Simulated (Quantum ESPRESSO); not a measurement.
# Grüneisen parameters and expansion of AlP (F-43m), part 5 of 8

Aim: how the vibrations of AlP shift with volume, and the expansion that follows.

What experiment has found for this phase:
- heat capacity C_P per formula unit 42 J/mol/K and bulk modulus 86 GPa near room temperature (given in “High-Throughput Prediction of Finite-Temperature Properties using the Quasi-Harmonic Approximation”, 2016, arXiv:1603.06924)

Quantum ESPRESSO 7.5; DFT LDA, scalar-relativistic, plane waves, GBRV ultrasoft pseudopotentials.

So far. Step 4 (Ground state at this cell): On a basis chosen for the relaxed cell the pressure is -0.001 GPa, small enough for phonons. Step 5 (Zone-centre response): The Born charges sum to zero within 0.052 e; the rest is removed before use. Acoustic frequencies in this log differ from zero by the error of the sum rule, which ph.x does not impose.

The database entry behind the starting cell differs from later determinations by our own check (0.1 to 0.3 % short, probably kX units), so it need not match the best structure at ambient conditions.

**6. Forces on a displaced cell**

System of this step: AlP. The cell holds 54 atoms: 27 Al and 27 P. Cell: a = 11.524 Å, b = 11.524 Å, c = 11.524 Å, α = 60.0°, β = 60.0°, γ = 60.0°. It derives from AlP, repeated 3×3×3.

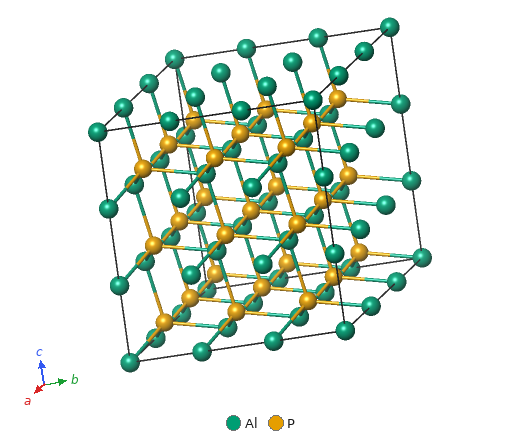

The cell of this step (aluminium teal, phosphorus orange). Bonds to atoms that aren't drawn are left out. Some periodic images of atoms are drawn too.

File disp-00001.in:

```
 &control
    calculation='scf',
    prefix='x',
    outdir='./tmp',
    pseudo_dir='./pseudo',
    tprnfor=.true.,
    disk_io='none',
 /
 &system
    ibrav=0,
    nat=54,
    ntyp=2,
    ecutwfc=40.0,
    ecutrho=240.0,
    occupations='fixed',
    nbnd=110,
 /
 &electrons
    conv_thr=1.0d-11,
    mixing_beta=0.7,
    electron_maxstep=100,
 /
ATOMIC_SPECIES
 Al     26.9815  Al.upf
 P      30.9738  P.upf
CELL_PARAMETERS angstrom
     0.000000000    8.148684594    8.148684594
     8.148684594    0.000000000    8.148684594
     8.148684594    8.148684594    0.000000000
ATOMIC_POSITIONS crystal
 Al     0.001735511   0.000000000   0.000000000
 Al     0.333333333   0.000000000   0.000000000
 Al     0.666666667   0.000000000   0.000000000
 Al     0.000000000   0.333333333   0.000000000
 Al     0.333333333   0.333333333   0.000000000
 Al     0.666666667   0.333333333   0.000000000
 Al     0.000000000   0.666666667   0.000000000
 Al     0.333333333   0.666666667   0.000000000
 Al     0.666666667   0.666666667   0.000000000
 Al     0.000000000   0.000000000   0.333333333
 Al     0.333333333   0.000000000   0.333333333
 Al     0.666666667   0.000000000   0.333333333
 Al     0.000000000   0.333333333   0.333333333
 Al     0.333333333   0.333333333   0.333333333
 Al     0.666666667   0.333333333   0.333333333
 Al     0.000000000   0.666666667   0.333333333
 Al     0.333333333   0.666666667   0.333333333
 Al     0.666666667   0.666666667   0.333333333
 Al     0.000000000   0.000000000   0.666666667
 Al     0.333333333   0.000000000   0.666666667
 Al     0.666666667   0.000000000   0.666666667
 Al     0.000000000   0.333333333   0.666666667
 Al     0.333333333   0.333333333   0.666666667
 Al     0.666666667   0.333333333   0.666666667
 Al     0.000000000   0.666666667   0.666666667
 Al     0.333333333   0.666666667   0.666666667
 Al     0.666666667   0.666666667   0.666666667
 P      0.083333333   0.083333333   0.083333333
 P      0.416666667   0.083333333   0.083333333
 P      0.750000000   0.083333333   0.083333333
 P      0.083333333   0.416666667   0.083333333
 P      0.416666667   0.416666667   0.083333333
 P      0.750000000   0.416666667   0.083333333
 P      0.083333333   0.750000000   0.083333333
 P      0.416666667   0.750000000   0.083333333
 P      0.750000000   0.750000000   0.083333333
 P      0.083333333   0.083333333   0.416666667
 P      0.416666667   0.083333333   0.416666667
 P      0.750000000   0.083333333   0.416666667
 P      0.083333333   0.416666667   0.416666667
 P      0.416666667   0.416666667   0.416666667
 P      0.750000000   0.416666667   0.416666667
 P      0.083333333   0.750000000   0.416666667
 P      0.416666667   0.750000000   0.416666667
 P      0.750000000   0.750000000   0.416666667
 P      0.083333333   0.083333333   0.750000000
 P      0.416666667   0.083333333   0.750000000
 P      0.750000000   0.083333333   0.750000000
 P      0.083333333   0.416666667   0.750000000
 P      0.416666667   0.416666667   0.750000000
 P      0.750000000   0.416666667   0.750000000
 P      0.083333333   0.750000000   0.750000000
 P      0.416666667   0.750000000   0.750000000
 P      0.750000000   0.750000000   0.750000000
K_POINTS automatic
 2 2 2 0 0 0
```

On the command line:

```
$ OMP_NUM_THREADS=1 mpirun -n 4 pw.x -nk 4 -in disp-00001.in > disp-00001.out
```

The program printed:

```text
[banner, memory and clock lines left out]
Program PWSCF v.7.5

     Message from routine setup:
     using ibrav=0 with symmetry is DISCOURAGED, use correct ibrav instead

     G-vector sticks info

     bravais-lattice index     =            0
     lattice parameter (alat)  =      21.7772  a.u.
     unit-cell volume          =    7302.7952 (a.u.)^3
     number of atoms/cell      =           54
     number of atomic types    =            2
     number of electrons       =       216.00
     number of Kohn-Sham states=          110
     kinetic-energy cutoff     =      40.0000  Ry
     charge density cutoff     =     240.0000  Ry
     scf convergence threshold =      1.0E-11
     mixing beta               =       0.7000
     number of iterations used =            8  plain     mixing
     Exchange-correlation=  SLA  PZ   NOGX NOGC
                           (   1   1   0   0   0   0   0)

     celldm(1)=  21.777167  celldm(2)=   0.000000  celldm(3)=   0.000000
     celldm(4)=   0.000000  celldm(5)=   0.000000  celldm(6)=   0.000000

     crystal axes: (cart. coord. in units of alat)
               a(1) = (   0.000000   0.707107   0.707107 )
               a(2) = (   0.707107   0.000000   0.707107 )
               a(3) = (   0.707107   0.707107   0.000000 )

     reciprocal axes: (cart. coord. in units 2 pi/alat)
               b(1) = ( -0.707107  0.707107  0.707107 )
               b(2) = (  0.707107 -0.707107  0.707107 )
               b(3) = (  0.707107  0.707107 -0.707107 )

     PseudoPot. # 1 for Al read from file:
     ./pseudo/Al.upf
     Pseudo is Ultrasoft + core correction, Zval =  3.0
     Using radial grid of  893 points,  3 beta functions with:
                l(1) =   0
                l(2) =   1
                l(3) =   2
     Q(r) pseudized with  8 coefficients,  rinner =    0.900   0.900   0.900
                                                       0.900   0.900

     PseudoPot. # 2 for P  read from file:
     ./pseudo/P.upf
     Pseudo is Ultrasoft + core correction, Zval =  5.0
     Using radial grid of  903 points,  6 beta functions with:
                l(1) =   0
                l(2) =   0
                l(3) =   1
                l(4) =   1
                l(5) =   2
                l(6) =   2
     Q(r) pseudized with  8 coefficients,  rinner =    1.300   1.300   1.300
                                                       1.300   1.300

     atomic species   valence    mass     pseudopotential
     Al                3.00    26.98150     Al( 1.00)
     P                 5.00    30.97380     P ( 1.00)

      2 Sym. Ops. (no inversion) found

   Cartesian axes

     site n.     atom                  positions (alat units)
         1        Al     tau(   1) = (   0.0000000   0.0012272   0.0012272  )
         2        Al     tau(   2) = (   0.0000000   0.2357023   0.2357023  )
         3        Al     tau(   3) = (   0.0000000   0.4714045   0.4714045  )
         4        Al     tau(   4) = (   0.2357023   0.0000000   0.2357023  )
         5        Al     tau(   5) = (   0.2357023   0.2357023   0.4714045  )
         6        Al     tau(   6) = (   0.2357023   0.4714045   0.7071068  )
         7        Al     tau(   7) = (   0.4714045   0.0000000   0.4714045  )
         8        Al     tau(   8) = (   0.4714045   0.2357023   0.7071068  )
         9        Al     tau(   9) = (   0.4714045   0.4714045   0.9428090  )
        10        Al     tau(  10) = (   0.2357023   0.2357023   0.0000000  )
        11        Al     tau(  11) = (   0.2357023   0.4714045   0.2357023  )
        12        Al     tau(  12) = (   0.2357023   0.7071068   0.4714045  )
        13        Al     tau(  13) = (   0.4714045   0.2357023   0.2357023  )
        14        Al     tau(  14) = (   0.4714045   0.4714045   0.4714045  )
        15        Al     tau(  15) = (   0.4714045   0.7071068   0.7071068  )
        16        Al     tau(  16) = (   0.7071068   0.2357023   0.4714045  )
[...]
20        Al     tau(  20) = (   0.4714045   0.7071068   0.2357023  )
        21        Al     tau(  21) = (   0.4714045   0.9428090   0.4714045  )
        22        Al     tau(  22) = (   0.7071068   0.4714045   0.2357023  )
        23        Al     tau(  23) = (   0.7071068   0.7071068   0.4714045  )
        24        Al     tau(  24) = (   0.7071068   0.9428090   0.7071068  )
        25        Al     tau(  25) = (   0.9428090   0.4714045   0.4714045  )
        26        Al     tau(  26) = (   0.9428090   0.7071068   0.7071068  )
        27        Al     tau(  27) = (   0.9428090   0.9428090   0.9428090  )
        28        P      tau(  28) = (   0.1178511   0.1178511   0.1178511  )
        29        P      tau(  29) = (   0.1178511   0.3535534   0.3535534  )
        30        P      tau(  30) = (   0.1178511   0.5892557   0.5892557  )
        31        P      tau(  31) = (   0.3535534   0.1178511   0.3535534  )
        32        P      tau(  32) = (   0.3535534   0.3535534   0.5892557  )
        33        P      tau(  33) = (   0.3535534   0.5892557   0.8249579  )
        34        P      tau(  34) = (   0.5892557   0.1178511   0.5892557  )
        35        P      tau(  35) = (   0.5892557   0.3535534   0.8249579  )
        36        P      tau(  36) = (   0.5892557   0.5892557   1.0606602  )
        37        P      tau(  37) = (   0.3535534   0.3535534   0.1178511  )
        38        P      tau(  38) = (   0.3535534   0.5892557   0.3535534  )
        39        P      tau(  39) = (   0.3535534   0.8249579   0.5892557  )
        40        P      tau(  40) = (   0.5892557   0.3535534   0.3535534  )
        41        P      tau(  41) = (   0.5892557   0.5892557   0.5892557  )
        42        P      tau(  42) = (   0.5892557   0.8249579   0.8249579  )
        43        P      tau(  43) = (   0.8249579   0.3535534   0.5892557  )
[...]
47        P      tau(  47) = (   0.5892557   0.8249579   0.3535534  )
        48        P      tau(  48) = (   0.5892557   1.0606602   0.5892557  )
        49        P      tau(  49) = (   0.8249579   0.5892557   0.3535534  )
        50        P      tau(  50) = (   0.8249579   0.8249579   0.5892557  )
        51        P      tau(  51) = (   0.8249579   1.0606602   0.8249579  )
        52        P      tau(  52) = (   1.0606602   0.5892557   0.5892557  )
        53        P      tau(  53) = (   1.0606602   0.8249579   0.8249579  )
        54        P      tau(  54) = (   1.0606602   1.0606602   1.0606602  )

     number of k points=     6
                       cart. coord. in units 2pi/alat
        k(    1) = (   0.0000000   0.0000000   0.0000000), wk =   0.2500000
[...]
total energy              =    -601.90184150 Ry
     estimated scf accuracy    <       0.00112087 Ry

     iteration #  6     ecut=    40.00 Ry     beta= 0.70
     Davidson diagonalization with overlap
     ethr =  5.19E-07,  avg # of iterations =  3.5

     total energy              =    -601.90233107 Ry
     estimated scf accuracy    <       0.00025076 Ry

     iteration #  7     ecut=    40.00 Ry     beta= 0.70
     Davidson diagonalization with overlap
     ethr =  1.16E-07,  avg # of iterations =  5.8

     total energy              =    -601.90249134 Ry
     estimated scf accuracy    <       0.00000316 Ry

     iteration #  8     ecut=    40.00 Ry     beta= 0.70
     Davidson diagonalization with overlap
     ethr =  1.46E-09,  avg # of iterations =  6.0

     total energy              =    -601.90249352 Ry
     estimated scf accuracy    <       0.00000053 Ry

     iteration #  9     ecut=    40.00 Ry     beta= 0.70
     Davidson diagonalization with overlap
     ethr =  2.45E-10,  avg # of iterations =  4.0

     total energy              =    -601.90249364 Ry
     estimated scf accuracy    <       0.00000011 Ry

     iteration # 10     ecut=    40.00 Ry     beta= 0.70
     Davidson diagonalization with overlap
     ethr =  5.01E-11,  avg # of iterations =  3.5

     total energy              =    -601.90249361 Ry
     estimated scf accuracy    <       0.00000011 Ry

     iteration # 11     ecut=    40.00 Ry     beta= 0.70
     Davidson diagonalization with overlap
     ethr =  5.01E-11,  avg # of iterations =  2.2

     total energy              =    -601.90249363 Ry
     estimated scf accuracy    <          4.5E-09 Ry

     iteration # 12     ecut=    40.00 Ry     beta= 0.70
     Davidson diagonalization with overlap
     ethr =  2.07E-12,  avg # of iterations =  7.8

     total energy              =    -601.90249363 Ry
     estimated scf accuracy    <       0.00000001 Ry

     iteration # 13     ecut=    40.00 Ry     beta= 0.70
     Davidson diagonalization with overlap
     ethr =  2.07E-12,  avg # of iterations =  2.7

     total energy              =    -601.90249364 Ry
     estimated scf accuracy    <          9.3E-10 Ry

     iteration # 14     ecut=    40.00 Ry     beta= 0.70
     Davidson diagonalization with overlap
     ethr =  4.32E-13,  avg # of iterations =  4.0

     total energy              =    -601.90249364 Ry
     estimated scf accuracy    <          8.2E-11 Ry

     iteration # 15     ecut=    40.00 Ry     beta= 0.70
     Davidson diagonalization with overlap
     ethr =  1.00E-13,  avg # of iterations =  5.5

     total energy              =    -601.90249364 Ry
     estimated scf accuracy    <          1.0E-10 Ry

     iteration # 16     ecut=    40.00 Ry     beta= 0.70
     Davidson diagonalization with overlap
     ethr =  1.00E-13,  avg # of iterations =  2.0

     End of self-consistent calculation

          k = 0.0000 0.0000 0.0000 ( 30923 PWs)   bands (ev):

    -6.6487  -5.5323  -5.5246  -5.5232  -5.5232  -5.5232  -5.5232  -5.5219
    -5.5148  -5.1277  -5.1219  -5.1217  -5.1216  -5.1214  -5.1156  -4.4051
    -4.3933  -4.3925  -4.3920  -4.3916  -4.3913  -4.3913  -4.3910  -4.3906
    -4.3901  -4.3892  -4.3772  -0.0362  -0.0330  -0.0319  -0.0298  -0.0296
    -0.0290  -0.0290  -0.0284  -0.0281  -0.0261  -0.0250  -0.0220   0.5278
     0.5300   0.5331   0.5332   0.5332   0.5332   0.5362   0.5385   0.8824
     0.8848   0.8852   0.8853   0.8858   0.8881   1.3165   1.3186   1.3216
     1.3227   1.3230   1.3235   1.3235   1.3240   1.3243   1.3254   1.3287
     1.3305   3.1856   3.1895   3.1896   3.1914   3.1921   3.1921   3.1921
     3.1922   3.1929   3.1946   3.1947   3.1982   3.4548   3.4582   3.4586
     3.4599   3.4607   3.4611   3.4611   3.4614   3.4622   3.4636   3.4640
     3.4675   4.3325   4.3407   4.3413   4.3423   4.3445   4.3447   4.3447
     4.3448   4.3450   4.3451   4.3451   4.3453   4.3476   4.3485   4.3492
     4.3576   4.9787   4.9807   4.9829   7.0375   7.0419

          k =-0.3536-0.3536 0.3536 ( 31200 PWs)   bands (ev):

    -6.3380  -6.3378  -5.5808  -5.5752  -5.5736  -5.5736  -5.5720  -5.5667
    -5.0152  -5.0092  -5.0090  -5.0089  -5.0087  -5.0031  -4.9081  -4.4633
    -4.4566  -4.4556  -4.4555  -4.4545  -4.4493  -4.3943  -4.3905  -4.3902
[...]
4.7248   4.7280   4.7281   4.7316   7.1049   7.1073

          k =-0.7071 0.0000 0.0000 ( 31188 PWs)   bands (ev):

[...]
4.6612   4.6628   4.6629   4.6644   6.3910   7.2918

          k = 0.3536-0.3536-0.3536 ( 31200 PWs)   bands (ev):

[...]
4.7224   4.7262   4.7302   4.7303   7.1022   7.1047

          k =-0.3536-0.3536-0.3536 ( 31200 PWs)   bands (ev):

[...]
4.7258   4.7259   4.7300   4.7340   7.1055   7.1062

          k = 0.0000-0.7071 0.0000 ( 31188 PWs)   bands (ev):

[...]
0.4575   0.4594   0.4603   0.4611   0.4621   0.4629   0.4638   0.4657
     1.8605   1.8629   1.8636   1.8658   1.9650   1.9678   1.9678   1.9706
     2.2005   2.2027   2.2048   2.2059   2.2064   2.2069   2.2072   2.2077
     2.2079   2.2096   2.2115   2.2138   2.8065   2.8081   2.9051   2.9062
     2.9082   2.9088   2.9095   2.9101   2.9121   2.9132   3.2461   3.2470
     3.2850   3.2866   3.2895   3.2906   3.3225   3.3242   3.3261   3.3265
     3.3269   3.3273   3.3295   3.3321   3.7311   3.7358   3.7387   3.7388
     3.7394   3.7395   3.7424   3.7471   4.2004   4.2025   4.2058   4.2081
     4.6588   4.6618   4.6638   4.6671   6.3910   7.2917

     highest occupied, lowest unoccupied level (ev):     4.9829    6.3910

!    total energy              =    -601.90249364 Ry
     estimated scf accuracy    <          9.9E-12 Ry

     The total energy is the sum of the following terms:
     one-electron contribution =      97.38600219 Ry
     hartree contribution      =      49.18850425 Ry
     xc contribution           =    -275.21235210 Ry
     ewald contribution        =    -473.26464797 Ry

     convergence has been achieved in  16 iterations

     Forces acting on atoms (cartesian axes, Ry/au):

     atom    1 type  1   force =    -0.00023600   -0.00618363   -0.00618363
     atom    2 type  1   force =    -0.00016993    0.00040263    0.00040263
     atom    3 type  1   force =     0.00017354    0.00039704    0.00039704
     atom    4 type  1   force =     0.00029980   -0.00047775    0.00027320
     atom    5 type  1   force =     0.00000013    0.00010673    0.00010658
     atom    6 type  1   force =    -0.00029990    0.00026999   -0.00047809
     atom    7 type  1   force =     0.00012745   -0.00030476    0.00010071
     atom    8 type  1   force =    -0.00012903    0.00009921   -0.00030764
     atom    9 type  1   force =    -0.00000011    0.00010604    0.00010705
     atom   10 type  1   force =     0.00029980    0.00027320   -0.00047775
     atom   11 type  1   force =     0.00000013    0.00010658    0.00010673
     atom   12 type  1   force =    -0.00029990   -0.00047809    0.00026999
     atom   13 type  1   force =     0.00010998   -0.00000295   -0.00000295
     atom   14 type  1   force =    -0.00011000   -0.00000369   -0.00000369
     atom   15 type  1   force =     0.00000050    0.00000880    0.00000880
     atom   16 type  1   force =    -0.00000194   -0.00002911   -0.00002742
[...]
atom   47 type  2   force =     0.00005508   -0.00001944   -0.00007002
     atom   48 type  2   force =    -0.00005468   -0.00006939   -0.00001917
     atom   49 type  2   force =    -0.00002707    0.00006284   -0.00003452
     atom   50 type  2   force =    -0.00000023   -0.00002434   -0.00002448
     atom   51 type  2   force =     0.00002708   -0.00003405    0.00006236
     atom   52 type  2   force =    -0.00003535    0.00000740    0.00000740
     atom   53 type  2   force =     0.00003548    0.00000810    0.00000810
     atom   54 type  2   force =     0.00000009   -0.00001152   -0.00001152

     Total force =     0.010723     Total SCF correction =     0.000006
     Message from routine punch:
     Nothing written, as per user request (disk_io='none')
```

It took 9.6 min on 4 MPI ranks of Arm Neoverse V2, shared host; 38 min of CPU time.

This step gave:

- gap on the k-mesh: 1.408 eV

Force (size) by element, in eV/Å:

```
element  atoms   mean  spread (r.m.s.)  least  largest
     Al     27  0.014            0.042  0.000    0.225
      P     27  0.011            0.028  0.000    0.111
```

The atoms with the largest values:

```
atom       x, y, z (Å)            force (eV/Å)
 Al1  0.00, 0.01, 0.01  -0.006, -0.159, -0.159
 P28  1.36, 1.36, 1.36     0.057, 0.067, 0.067
 P30  1.36, 6.79, 6.79    -0.052, 0.063, 0.063
 Al4  2.72, 0.00, 2.72    0.008, -0.012, 0.007
Al10  2.72, 2.72, 0.00    0.008, 0.007, -0.012
 Al6  2.72, 5.43, 8.15   -0.008, 0.007, -0.012
Al12  2.72, 8.15, 5.43   -0.008, -0.012, 0.007
 Al2  0.00, 2.72, 2.72    -0.004, 0.010, 0.010
```

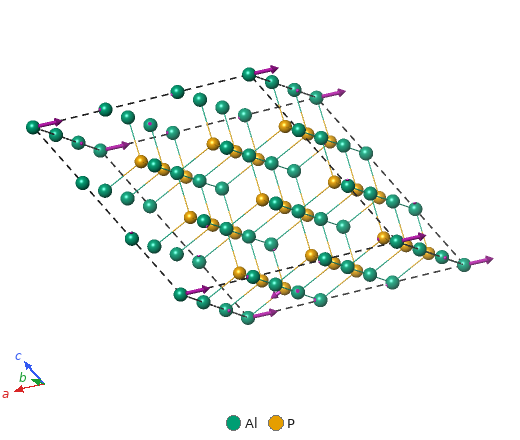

Force as arrows, the longest 0.225 eV/Å. Bonds to atoms that aren't drawn are left out. Some periodic images of atoms are drawn too.

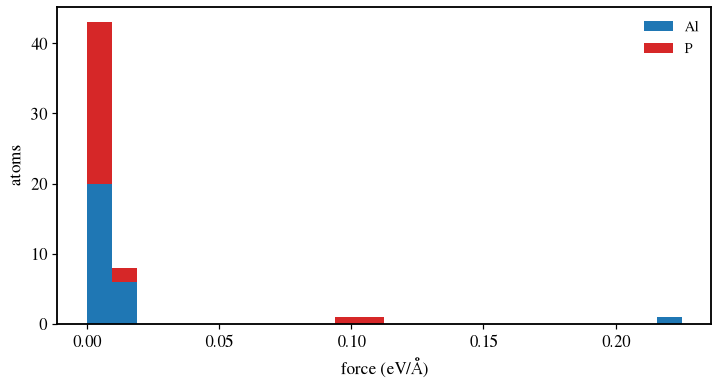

Force as a stacked histogram.

At this level the gap is 1.41 eV on the k-mesh of the self-consistent run, which can miss the band edges.

**7. A displaced supercell**

One atom (for the harmonic constants) or a pair of atoms (for the cubic ones) is moved by a few hundredths of an ångström; the forces on all atoms give a column of force constants. The threshold is tight because the forces are small.

disp-00002.in, as its differences from disp-00001.in of step 6:

```diff
@@ -30,3 +30,3 @@
 ATOMIC_POSITIONS crystal
- Al     0.001735511   0.000000000   0.000000000
+ Al     0.000000000   0.000000000   0.000000000
  Al     0.333333333   0.000000000   0.000000000
@@ -57,3 +57,3 @@
  Al     0.666666667   0.666666667   0.666666667
- P      0.083333333   0.083333333   0.083333333
+ P      0.085068845   0.083333333   0.083333333
  P      0.416666667   0.083333333   0.083333333
```

On the command line:

```
$ OMP_NUM_THREADS=1 mpirun -n 4 pw.x -nk 4 -in disp-00002.in > disp-00002.out
```

The program printed:

```text
[banner, memory and clock lines left out]
Program PWSCF v.7.5

     Message from routine setup:
     using ibrav=0 with symmetry is DISCOURAGED, use correct ibrav instead

     G-vector sticks info

     bravais-lattice index     =            0
     lattice parameter (alat)  =      21.7772  a.u.
     unit-cell volume          =    7302.7952 (a.u.)^3
     number of atoms/cell      =           54
     number of atomic types    =            2
     number of electrons       =       216.00
[...]
atom    1 type  1   force =     0.00201152    0.00245685    0.00245685
     atom    2 type  1   force =    -0.00222293    0.00261058    0.00261058
     atom    3 type  1   force =     0.00000136   -0.00013404   -0.00013404
[...]
atom   53 type  2   force =    -0.00000010   -0.00000153   -0.00000153
     atom   54 type  2   force =    -0.00000848    0.00000171    0.00000171

     Total force =     0.011187     Total SCF correction =     0.000005
     Message from routine punch:
     Nothing written, as per user request (disk_io='none')
[key lines of the parts left out:]
!    total energy              =    -601.90248384 Ry
convergence has been achieved in  17 iterations
```

The job ended after 10 min (4 MPI ranks; 40 min of CPU time).

(Continued in part 6 of 8.)

[Logs are printed without paths, hosts, clocks, repeated set-up lines and the standing remarks that a program may print on its own settings, such as how far it seeks lower states.]

[Hosts, paths, dates, database ids (printed as entryN), source tags and the programs' standing remarks are cut or masked in the printed files.]

[A step with changed settings may run another functional than the one named; its input shows which.]

[Of the runs on displaced cells, only some may be shown.]
